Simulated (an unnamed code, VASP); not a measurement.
# Cross-check of ZnS between VASP and the unnamed code, part 2 of 2

Wanted: the spread between two codes on one cell, functional and k mesh.  Valence electrons are named where the data sets of a main pair hold unlike numbers.

VASP 6.6.1 and the unnamed code.

So far. Step 2 (VASP: band structure, LDA): At this level the cell is under a tension of 4.4 GPa, so at these settings it is away from equilibrium. Step 4 (Differences): Among the levels compared at these points, filled levels agree within 15 meV and empty ones within 66 meV. The unnamed code's pressure holds a Pulay correction of 0.05 GPa; VASP's holds none.

The database entry behind the starting cell differs from later determinations by our own check (about 0.1 % short), so it need not match the best structure at ambient conditions.

## (5) VASP: band structure, PBE

Level of this step: PBE; plane waves and PAW (Zn, S) (VASP).

Levels along a path test the potential and the projectors away from the mesh points.

INCAR reads:

```
SYSTEM = ZnS
PREC = Accurate
ENCUT = 400
EDIFF = 1E-06
NELM = 100
ISMEAR = 0
SIGMA = 0.02
LREAL = .FALSE.
ALGO = Normal
GGA = PE
NBANDS = 21
LORBIT = 11
LWAVE = .FALSE.
LCHARG = .FALSE.
KPAR = 4
```

POSCAR reads:

```
ZnS
1.0
    0.0000000000      2.7020000000      2.7020000000
    2.7020000000      0.0000000000      2.7020000000
    2.7020000000      2.7020000000      0.0000000000
Zn S
1 1
Direct
    0.2500000000      0.2500000000      0.2500000000
    0.0000000000      0.0000000000      0.0000000000
```

KPOINTS reads:

```
Automatic mesh
0
Gamma
5 5 5
0 0 0
```

KPOINTS_OPT reads:

```
Line mode
16
Line-mode
Reciprocal
  0.00000000   0.00000000   0.00000000 GAMMA
  0.50000000   0.00000000   0.50000000 X

  0.50000000   0.00000000   0.50000000 X
  0.50000000   0.25000000   0.75000000 W

  0.50000000   0.25000000   0.75000000 W
  0.37500000   0.37500000   0.75000000 K

  0.37500000   0.37500000   0.75000000 K
  0.00000000   0.00000000   0.00000000 GAMMA

  0.00000000   0.00000000   0.00000000 GAMMA
  0.50000000   0.50000000   0.50000000 L

  0.50000000   0.50000000   0.50000000 L
  0.62500000   0.25000000   0.62500000 U

  0.62500000   0.25000000   0.62500000 U
  0.50000000   0.25000000   0.75000000 W

  0.50000000   0.25000000   0.75000000 W
  0.50000000   0.50000000   0.50000000 L

  0.50000000   0.50000000   0.50000000 L
  0.37500000   0.37500000   0.75000000 K

  0.62500000   0.25000000   0.62500000 U
  0.50000000   0.00000000   0.50000000 X
```

The projector-augmented-wave data sets are Zn and S (PBE family, release 64).

The run is started by

```sh
> mpirun -np 4 vasp_std
```

Numbers of over 12 decimals in the logs are rounded to 6 here.

What it wrote:

```text
[banner, memory and clock lines left out]
running    4 mpi-ranks, on    1 nodes
[...]
LDA part: xc-table for (Slater+PW92), standard interpolation
 POSCAR, INCAR and KPOINTS ok, starting setup
[...]
entering main loop
       N       E                     dE             d eps       ncg     rms          rms(c)
DAV:   1     0.898643352948E+02    0.89864E+02   -0.65773E+03   428   0.839E+02
DAV:   2     0.160514477887E+00   -0.89704E+02   -0.81310E+02   450   0.217E+02
DAV:   3    -0.717702392802E+01   -0.73375E+01   -0.72550E+01   485   0.570E+01
DAV:   4    -0.726561112413E+01   -0.88587E-01   -0.88517E-01   485   0.629E+00
[...]
DAV:  10    -0.683309501313E+01   -0.17148E-03   -0.24252E-04   480   0.873E-02    0.473E-02
DAV:  11    -0.683308781260E+01    0.72005E-05   -0.21807E-05   480   0.318E-02    0.150E-02
DAV:  12    -0.683308814794E+01   -0.33534E-06   -0.41208E-06   490   0.996E-03
   1 F= -.68330881E+01 E0= -.68330881E+01  d E =-.522954E-43
 Start KPOINTS_OPT (optional k-point list driver)
k-point batch [1-10\160]
       N       E                     dE             ncg
DAV:   1     0.462234043970E+03   -0.84686E+03      420
DAV:   2    -0.464269011433E+03   -0.92650E+03      450
DAV:   3    -0.541873192463E+03   -0.77604E+02      475
DAV:   4    -0.542729228710E+03   -0.85604E+00      495
DAV:   5    -0.542733741052E+03   -0.45123E-02      498
DAV:   6    -0.542733778424E+03   -0.37372E-04      496
DAV:   7    -0.542733778764E+03   -0.33969E-06      428
[...]
k-point batch [151-160\160]
       N       E                     dE             ncg
DAV:   1     0.326110302637E+03   -0.57080E+04      420
DAV:   2    -0.566980606219E+03   -0.89309E+03      441
DAV:   3    -0.634081309174E+03   -0.67101E+02      529
DAV:   4    -0.634828300061E+03   -0.74699E+00      475
DAV:   5    -0.634831666691E+03   -0.33666E-02      493
DAV:   6    -0.634831695312E+03   -0.28620E-04      498
DAV:   7    -0.634831695596E+03   -0.28467E-06      439
```

From OUTCAR (step 5):

```text
  Total        0.3991598      0.3991598      0.3991598      0.0000000      0.0000000      0.0000000
  in kB       16.2095630     16.2095630     16.2095630      0.0000000      0.0000000      0.0000000
  external PRESSURE =      16.2095630 kB  Pullay stress =       0.0000000 kB

 POSITION                                       TOTAL-FORCE (eV/Angst)
 -----------------------------------------------------------------------------------
      1.35100      1.35100      1.35100         0.000000      0.000000      0.000000
      0.00000      0.00000      0.00000        -0.000000     -0.000000     -0.000000
 -----------------------------------------------------------------------------------
    total drift:                               -0.000001     -0.000001     -0.000001

  FREE ENERGIE OF THE ION-ELECTRON SYSTEM (eV)
  ---------------------------------------------------
  free  energy   TOTEN  =        -6.8330881479 eV

  energy  without entropy=       -6.8330881479  energy(sigma->0) =       -6.83308815

[... 2 parts as in an earlier step ...]

[... 1 further part left out ...]
[key lines of the parts left out:]
E-fermi :   2.3074
```

The run ends at a pressure of 1.62 GPa.

## (6) the unnamed code: band structure, PBE

The same cell, functional, mesh and smearing now go to the unnamed code, which takes its cutoff from its data sets.

input.yaml reads:

```yaml
crystal:
  lattice:
    - [0.0, 2.702, 2.702]
    - [2.702, 0.0, 2.702]
    - [2.702, 2.702, 0.0]
  atoms:
    - { symbol: Zn, position: [0.25, 0.25, 0.25] }
    - { symbol: S, position: [0.0, 0.0, 0.0] }
hamiltonian:
  xc: pbe
  pseudopotentials: { kind: paw }
kpoints:
  mp_grid: { grid: [5, 5, 5] }
  band_path:
    path:
      - [0.0, 0.0, 0.0]
      - [0.16667, 0.0, 0.16667]
      - [0.33333, 0.0, 0.33333]
      - [0.5, 0.0, 0.5]
      - [0.5, 0.08333, 0.58333]
      - [0.5, 0.18333, 0.68333]
      - [0.5, 0.25, 0.75]
      - [0.45, 0.3, 0.75]
      - [0.40833, 0.34167, 0.75]
      - [0.35, 0.35, 0.7]
      - [0.225, 0.225, 0.45]
      - [0.075, 0.075, 0.15]
      - [0.03333, 0.03333, 0.03333]
      - [0.23333, 0.23333, 0.23333]
      - [0.4, 0.4, 0.4]
      - [0.51667, 0.46667, 0.51667]
      - [0.55833, 0.38333, 0.55833]
      - [0.60833, 0.28333, 0.60833]
      - [0.60833, 0.25, 0.64167]
      - [0.55833, 0.25, 0.69167]
      - [0.51667, 0.25, 0.73333]
      - [0.5, 0.3, 0.7]
      - [0.5, 0.38333, 0.61667]
      - [0.5, 0.48333, 0.51667]
      - [0.475, 0.475, 0.55]
      - [0.425, 0.425, 0.65]
      - [0.38333, 0.38333, 0.73333]
      - [0.59167, 0.18333, 0.59167]
      - [0.55, 0.1, 0.55]
      - [0.5, 0.0, 0.5]
    npoints: 1
scf:
  occupations: { method: gaussian, width: 0.02 }
  n_extra_bands: 7
output:
  forces: true
  stress: true
  eigenvalues: true
  write_density: true
  write_potential: true
  elf: true
  volumetric_format: npy
```

The run is started by

```sh
> dft run input.yaml --threads 2 --pin off --max-ram 4608MiB --backend cpu --events-out ev --progress --plain --runs-dir out
```

What it wrote:

```text
[...]
Crystal: 2 atoms, lattice volume = 39.454 Å³
Basis set: ecut = 420 eV, 749 PW (Γ), exchange–correlation on 54×54×54 points (8 copies of the dense FFT grid, shifted against one another)
Bands: 16, of which v1, the nominal top of the filled ones, is band 9 counted from 1 (8 counted from 0)
Symmetry: 24 space group operations
[...]
k-points: 10 of 125 (time reversal used)
[...]
k-point 0: bands = [... 5 lower, -0.0476, 5.7944, 5.7944, 5.7944, 7.9008, 12.1589, 12.1589, 12.1589, ... 3 higher]
  k-point 1: bands = [... 5 lower, -0.0489, 3.6467, 5.4607, 5.4607, 9.1628, 12.3069, 12.6667, 12.6667, ... 3 higher]
  k-point 2: bands = [... 5 lower, -0.0255, 1.1814, 4.9994, 4.9994, 9.1485, 12.7434, 12.7434, 14.2574, ... 3 higher]
  k-point 9: bands = [... 5 lower, 0.1857, 1.3786, 2.9789, 3.7564, 11.2529, 11.4791, 12.9847, 15.6525, ... 3 higher]
[key lines of the parts left out:]
SCF converged after 6 iterations
Free energy (F): -4222.718677 eV
Fermi energy:    6.847711 eV
P = ⅓ Tr σ = 1.6736 GPa (16.736 kbar)
```

The job ended after 1.8 s (2 threads of Arm Neoverse N1, shared host; peak memory 0.28 GiB; 3.1 s of CPU time).

## (7) Differences

What differs besides the data sets and the points named for the pairs above, as far as they apply: VASP leaves aspherical gradient terms in its spheres out (LASPH is not set), the unnamed code keeps them. Total energies have different zeros and are not compared.

Compared:

| quantity | unnamed code | VASP | difference |
| --- | --- | --- | --- |
| pressure (GPa) | 1.67 | 1.62 | +0.05 |
| pressure without the unnamed code's Pulay correction (GPa) | 1.61 | 1.62 | -0.01 |
| gap over the path points (eV) | 2.106 | 2.109 | -0.003 |

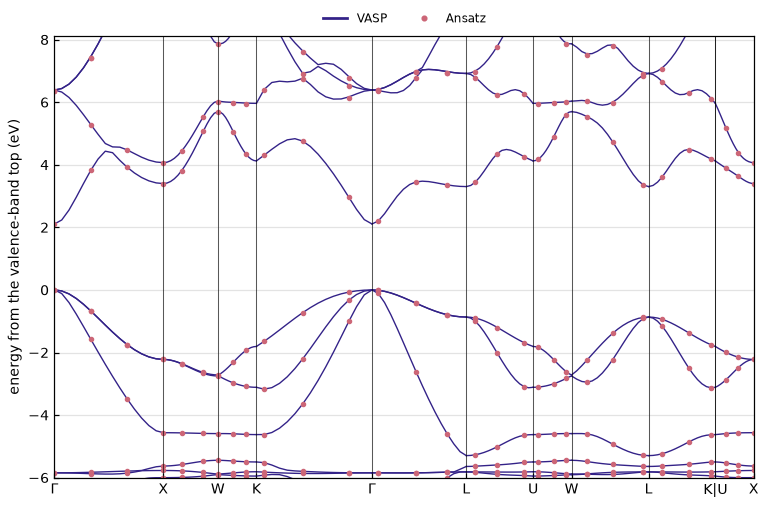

Bands from VASP (lines) and levels from the unnamed code (dots). Dots without a line are higher empty bands that the VASP plot leaves out.

Levels at points of the path, from each program's valence-band top (eV; 4 filled, then empty):

| k (reciprocal lattice) | unnamed code | VASP |
| --- | --- | --- |
| 0.000 0.000 0.000 | -5.84 0.00 0.00 0.00 2.11 6.36 6.36 | -5.85 0.00 0.00 0.00 2.11 6.39 6.39 |
| 0.167 0.000 0.167 | -5.82 -1.57 -0.67 -0.67 3.82 5.27 7.42 | -5.83 -1.58 -0.67 -0.67 3.82 5.29 7.46 |
| 0.333 0.000 0.333 | -5.79 -3.48 -1.75 -1.75 3.92 4.47 9.37 | -5.79 -3.48 -1.75 -1.75 3.92 4.48 9.40 |
| 0.500 0.000 0.500 | -5.62 -4.56 -2.22 -2.22 3.40 4.06 10.95 | -5.63 -4.56 -2.22 -2.22 3.40 4.07 10.98 |
| 0.500 0.083 0.583 | -5.58 -4.57 -2.36 -2.35 3.81 4.43 10.26 | -5.58 -4.57 -2.36 -2.35 3.81 4.44 10.30 |
| 0.500 0.183 0.683 | -5.47 -4.59 -2.67 -2.64 5.07 5.53 8.64 | -5.47 -4.59 -2.67 -2.64 5.08 5.54 8.67 |
| 0.500 0.250 0.750 | -5.44 -4.59 -2.75 -2.71 5.69 6.02 7.85 | -5.45 -4.59 -2.75 -2.72 5.70 6.03 7.87 |
| 0.450 0.300 0.750 | -5.47 -4.60 -2.97 -2.31 5.04 5.98 8.24 | -5.47 -4.60 -2.97 -2.31 5.05 6.00 8.27 |
| 0.408 0.342 0.750 | -5.49 -4.62 -3.08 -1.93 4.33 5.96 8.99 | -5.49 -4.62 -3.08 -1.93 4.34 5.97 9.03 |
| 0.350 0.350 0.700 | -5.52 -4.62 -3.17 -1.65 4.30 6.39 9.02 | -5.52 -4.62 -3.17 -1.64 4.31 6.41 9.06 |

Among the levels compared at these points, filled levels agree within 5 meV and empty ones within 48 meV. The unnamed code's pressure holds a Pulay correction of 0.07 GPa; VASP's holds none.

## (8) VASP: dielectric response, PBE

The response to a field tests empty states and converges slowly with the mesh.

INCAR reads:

```
SYSTEM = ZnS
PREC = Accurate
ENCUT = 400
EDIFF = 1E-08
NELM = 100
ISMEAR = 0
SIGMA = 0.01
LREAL = .FALSE.
ALGO = Normal
GGA = PE
NBANDS = 15
LORBIT = 11
LWAVE = .FALSE.
LCHARG = .FALSE.
KPAR = 4
LEPSILON = .TRUE.
```

POSCAR is that of step 5.

KPOINTS reads:

```
Automatic mesh
0
Gamma
8 8 8
0 0 0
```

The run is started by

```sh
> mpirun -np 4 vasp_std
```

What it wrote:

```text
[... set-up lines as in an earlier step ...]
 entering main loop
       N       E                     dE             d eps       ncg     rms          rms(c)
DAV:   1     0.743489831762E+02    0.74349E+02   -0.74095E+03   870   0.118E+03
DAV:   2    -0.264803400144E+01   -0.76997E+02   -0.72072E+02  1003   0.234E+02
DAV:   3    -0.722676985385E+01   -0.45787E+01   -0.45622E+01  1038   0.581E+01
DAV:   4    -0.727245112073E+01   -0.45681E-01   -0.45667E-01  1066   0.612E+00
[...]
DAV:  12    -0.684435297224E+01   -0.78797E-06   -0.39384E-06  1216   0.228E-02    0.403E-03
DAV:  13    -0.684435293863E+01    0.33615E-07   -0.73604E-07  1004   0.979E-03    0.234E-03
DAV:  14    -0.684435293439E+01    0.42376E-08   -0.74056E-08  1073   0.237E-03
   1 F= -.68443529E+01 E0= -.68443529E+01  d E =-.280137E-64
 Linear response reoptimize wavefunctions to high precision
DAV:   1    -0.684435294135E+01   -0.69629E-08   -0.20809E-09   849   0.126E-03
DAV:   2    -0.684435294140E+01   -0.50477E-10   -0.49492E-10   631   0.173E-04
 Linear response G [H, r] |phi>, progress :
  Direction:   1
[...]
RMM:  12    -0.586617282917E+00    0.32104E-06    0.25351E-09  3818   0.804E-05    0.153E-05
RMM:  13    -0.586617363794E+00   -0.80877E-07    0.18270E-08  2470   0.463E-05    0.188E-06
 change of polarisation eV/A/(eV/A) component  2 :     0.246     1.088     0.107
 dielectric tensor                  component  2 :     1.129     5.989     0.492
 Linear response to external field, progress :
  Direction:   3
       N       E                     dE             d eps       ncg     rms          rms(c)
RMM:   1    -0.557378550219E+00   -0.55738E+00   -0.21695E+00  3854   0.370E+00
RMM:   2    -0.587115206888E+00   -0.29737E-01   -0.14971E-02  5136   0.820E-01    0.147E+00
RMM:   3    -0.556361409923E+00    0.30754E-01   -0.27279E-02  4933   0.873E-01    0.778E-01
RMM:   4    -0.570481788361E+00   -0.14120E-01   -0.18685E-02  5075   0.749E-01    0.207E-01
[...]
RMM:  11    -0.586617090425E+00    0.32825E-05    0.33778E-08  4911   0.345E-04    0.127E-05
RMM:  12    -0.586616783923E+00    0.30650E-06   -0.11884E-08  3829   0.816E-05    0.150E-05
RMM:  13    -0.586616859163E+00   -0.75240E-07    0.12700E-08  2479   0.468E-05    0.193E-06
 change of polarisation eV/A/(eV/A) component  3 :     0.194     0.195     1.088
 dielectric tensor                  component  3 :     0.888     0.894     5.989
 Born effective charges drift removed
```

Hardware: 4 MPI ranks of AMD EPYC 7R43 (Zen 3), shared host.

From OUTCAR (step 8):

```text
  Total        0.3824147      0.3824147      0.3824147      0.0000000      0.0000000     -0.0000000
  in kB       15.5295602     15.5295602     15.5295602      0.0000000      0.0000000     -0.0000000
  external PRESSURE =      15.5295602 kB  Pullay stress =       0.0000000 kB

 POSITION                                       TOTAL-FORCE (eV/Angst)
 -----------------------------------------------------------------------------------
      1.35100      1.35100      1.35100        -0.000000      0.000000      0.000000
      0.00000      0.00000      0.00000         0.000000     -0.000000     -0.000000
 -----------------------------------------------------------------------------------
    total drift:                               -0.000001     -0.000001     -0.000001

 MACROSCOPIC STATIC DIELECTRIC TENSOR (including local field effects in DFT)
 ------------------------------------------------------
           5.989040     0.000000     0.000000
           0.000000     5.989040     0.000000
           0.000000     0.000000     5.989040
 ------------------------------------------------------

[... 1 part as in an earlier step ...]

[... 1 further part left out ...]
```

The dielectric response converges more slowly with the mesh than energies do, so tensor and charges may still move on a finer one.

## (9) the unnamed code: dielectric response, PBE

The same cell, functional and mesh now go to the unnamed code, which takes its cutoff from its data sets.

input.yaml, the sections that differ from step 6:

```yaml
kpoints:
  mp_grid: { grid: [8, 8, 8] }
scf:
  occupations: { method: fixed }
dielectric:
  method: response
# crystal, hamiltonian: as in step 6
# output: removed
```

The run is started by

```sh
> dft run input.yaml --threads 2 --pin off --max-ram 4608MiB --backend cpu --events-out ev --progress --plain --runs-dir out
```

What it wrote:

```text
[...]
Crystal: 2 atoms, lattice volume = 39.454 Å³
Basis set: ecut = 420 eV, 749 PW (Γ), exchange–correlation on 54×54×54 points (8 copies of the dense FFT grid, shifted against one another)
Bands: 13, of which v1, the nominal top of the filled ones, is band 9 counted from 1 (8 counted from 0)
Symmetry: 24 space group operations
k-points: 95 of 512 (irreducible under 4 space group operations, time reversal used)
[...]
site 0:
         1.99429   -0.00000   -0.00000
         0.00000    1.99429    0.00000
        -0.00000    0.00000    1.99429
    site 1:
        -1.99429    0.00000    0.00000
        -0.00000   -1.99429   -0.00000
         0.00000   -0.00000   -1.99429
  Z* charge neutrality: 4.182e-4 e pre-enforcement
  solved inside a basis spanned on kpoints, on 8×8×8 k-points, its susceptibility summed on 12×12×12: ε∞ is read to err by 1.6e-2, Z* by 1.3e-2 e (field_mesh: kpoints solves on kpoints); Z* is corrected for what the basis lacks
[key lines of the parts left out:]
SCF converged after 7 iterations
Free energy (F): -4222.729877 eV
Fermi energy:    5.786927 eV
```

Run time: 33 s. Hardware: 2 threads; peak memory 0.44 GiB; 64 s of CPU time.

## (10) Differences

What differs besides the data sets and the points named for the pairs above, as far as they apply: VASP's response is taken on the typed mesh, the unnamed code refines its own for the field response alone. Total energies have different zeros and are not compared.

Both answers:

| quantity | unnamed code | VASP | difference |
| --- | --- | --- | --- |
| ε∞ xx | 5.93 | 5.99 | -0.94 % |
| ε∞ yy | 5.93 | 5.99 | -0.94 % |
| ε∞ zz | 5.93 | 5.99 | -0.94 % |
| Born charge of Zn1 (mean of the diagonal) (e) | 1.99 | 2.01 | -0.01 |
| Born charge of S2 (mean of the diagonal) (e) | -1.99 | -2.01 | +0.01 |

## (11) Outcome

| Item | Value |
| --- | --- |
| largest difference of a filled level at the path points (band structure, LDA) | 15 meV |
| largest difference of a filled level at the path points (band structure, PBE) | 4.7 meV |
| difference in ε∞ xx (dielectric response, PBE) | -0.94 % |

The difference in ε∞ xx is -0.94 % (dielectric response, PBE), within the 5 % picked in this series as the mark of a large difference. 2 further runs of this series are not shown here. Such differences can come from data sets, numerical settings and the points named under the comparisons, not from the functional's error against experiment.

[Lines on the potential files, build, host, timing and source positions are cut from VASP's logs without a mark.]

[Logs are printed without paths, hosts, clocks, repeated set-up lines and the standing remarks that a program may print on its own settings, such as how far it seeks lower states.]

[Hosts, paths, dates, database ids (printed as entryN), source tags and the programs' standing remarks are cut or masked in the printed files.]
